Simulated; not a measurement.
# Charge states of H_i in ZnS

An H interstitial, placed at a bond centre next to S (H_i) in ZnS (F4̄3m), in a supercell of 54 atoms. The total energies were computed with r²SCAN. Formation energies are given with chemical potentials of the pure elements. The solid line is the lowest formation energy, dotted lines continue each charge state, and the slope is the charge.

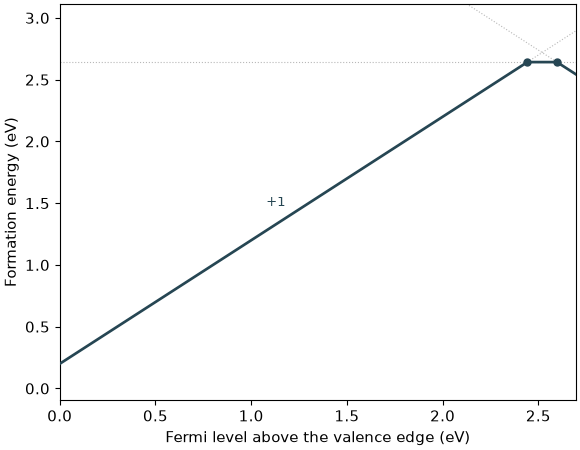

As the Fermi level rises through the gap, the lowest state goes +1 → 0 → −1. The transition levels are ε(+1/0) = 2.44 eV and ε(0/−1) = 2.60 eV above the valence edge. ε(0/−1) lies so close to a band edge that a cell of 54 atoms can't tell it from a shallow level.

Charge states from +1 to −1 were run. Only this site was run; in some charge states another one may be lower. The corrections for finite cell size reach 0.24 eV. The gap is 2.70 eV in r²SCAN, as a rule still less than the measured one. H is taken from the pure element. If one of its compounds is more stable under these conditions, the defect costs more, by the same amount in every charge state.

Measured cost of this study's runs, whether or not they are used above, on shared hosts:

| run | level | formula | atoms | charge | k-mesh | cutoff | hardware | runs | wall time |
| --- | --- | --- | --- | --- | --- | --- | --- | --- | --- |
| cell relaxation | r2SCAN | ZnS | 2 | 0 | 9×9×9 | 500 eV | 1 × NVIDIA GB200 (shared by up to 2 runs) with 32 threads of Arm Neoverse V2 | 1 | 2.4 s |
| SCF | r2SCAN | ZnS | 2 | 0 | 9×9×9 | 500 eV | 1 × NVIDIA GB200 (shared by up to 2 runs) with 32 threads of Arm Neoverse V2 | 1 | 0.96 s |
| SCF | r2SCAN | ZnS | 54 | 0 | 1×1×1 | 500 eV | 1 × NVIDIA GB200 (shared by up to 2 runs) with 32 threads of Arm Neoverse V2 | 2 | 1.4 to 1.7 s each |
| relaxation of atoms | r2SCAN | Zn27HS27 | 55 | -1 | 1×1×1 | 500 eV | 1 × NVIDIA GB200 (shared by up to 2 runs) with 32 threads of Arm Neoverse V2 | 1 | 12 s |
| relaxation of atoms | r2SCAN, spin-polarised | Zn27HS27 | 55 | 0 | 1×1×1 | 500 eV | 1 × NVIDIA GB200 (shared by up to 2 runs) with 32 threads of Arm Neoverse V2 | 1 | 14 s |
| relaxation of atoms | r2SCAN | Zn27HS27 | 55 | +1 | 1×1×1 | 500 eV | 1 × NVIDIA GB200 (shared by up to 2 runs) with 32 threads of Arm Neoverse V2 | 1 | 9.6 s |
| relaxation of atoms | r2SCAN | ZnS | 2 | 0 | 3×3×3 | 500 eV | 1 × NVIDIA GB200 (shared by up to 2 runs) with 32 threads of Arm Neoverse V2 | 1 | 1.9 s |
| SCF, from a saved state | r2SCAN | Zn27HS27 | 55 | -1 | 2×2×2 | 500 eV | 1 × NVIDIA GB200 (shared by up to 2 runs) with 32 threads of Arm Neoverse V2 | 1 | 4.1 s |
| SCF and fields at the nuclei, from a saved state | r2SCAN, spin-polarised | Zn27HS27 | 55 | 0 | 2×2×2 | 500 eV | 1 × NVIDIA GB200 (shared by up to 2 runs) with 32 threads of Arm Neoverse V2 | 1 | 9.5 s |
| SCF, from a saved state | r2SCAN | Zn27HS27 | 55 | +1 | 2×2×2 | 500 eV | 1 × NVIDIA GB200 (shared by up to 2 runs) with 32 threads of Arm Neoverse V2 | 1 | 3.8 s |
| SCF and bands | r2SCAN | ZnS | 2 | 0 | 6×6×6 | 500 eV | 1 × NVIDIA GB200 (shared by up to 2 runs) with 32 threads of Arm Neoverse V2 | 1 | 2.1 s |
| place-levels (post-processing) | r2SCAN | Zn27HS27 | 55 | 0 | – | – | 32 threads of Arm Neoverse V2 | 1 | 0.17 s |

Each time is that of one step. Some steps read the files of earlier runs, which need not all be listed here.
